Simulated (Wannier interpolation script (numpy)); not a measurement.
# CuPd under strain: spin Hall conductivity

CuPd in the cubic space group Pm3̄m, a = 2.988 Å. The run is an LDA calculation with spin–orbit coupling in the unnamed code; Wannier functions (5 × 5 × 5 k-points) carry it to the 70 × 70 × 70 points of the sum, with Fermi occupations at 100 K. In σ^z_xy the upper letter is the direction of the spin, the lower ones those of current and field. The unit, (ħ/e) S/cm, gives half the numbers of ħ/2e. The other runs scale all edges of this cell.

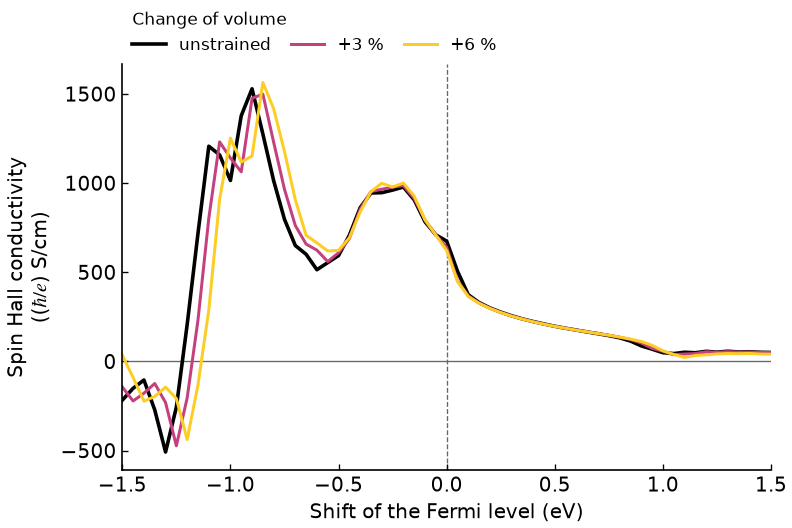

```
change of volume  cell volume (Å³)  spin Hall conductivity σ^z_xy at the Fermi level ((ħ/e) S/cm)
      unstrained             26.68                                                            675
            +3 %             27.48                                                            641
            +6 %             28.28                                                            622
```

At the Fermi level the spin Hall conductivity σ^z_xy stays within 622 to 675 (ħ/e) S/cm over the series. Each curve has its own Fermi level as zero. The sum holds the intrinsic contribution only, without scattering. Whether CuPd has this structure at room temperature isn't tested here.

Wall times of the underlying runs (Wannier interpolation script, sums over meshes up to 70×70×70, LDA, spin-orbit, CuPd, 2 atoms, k-mesh 5×5×5, cutoff 420 eV): 3 runs, 49 to 50 s each, on 2 threads of Arm Neoverse V2, shared host.

Each time is that of one step. Some steps read the files of earlier runs, which need not all be listed here.
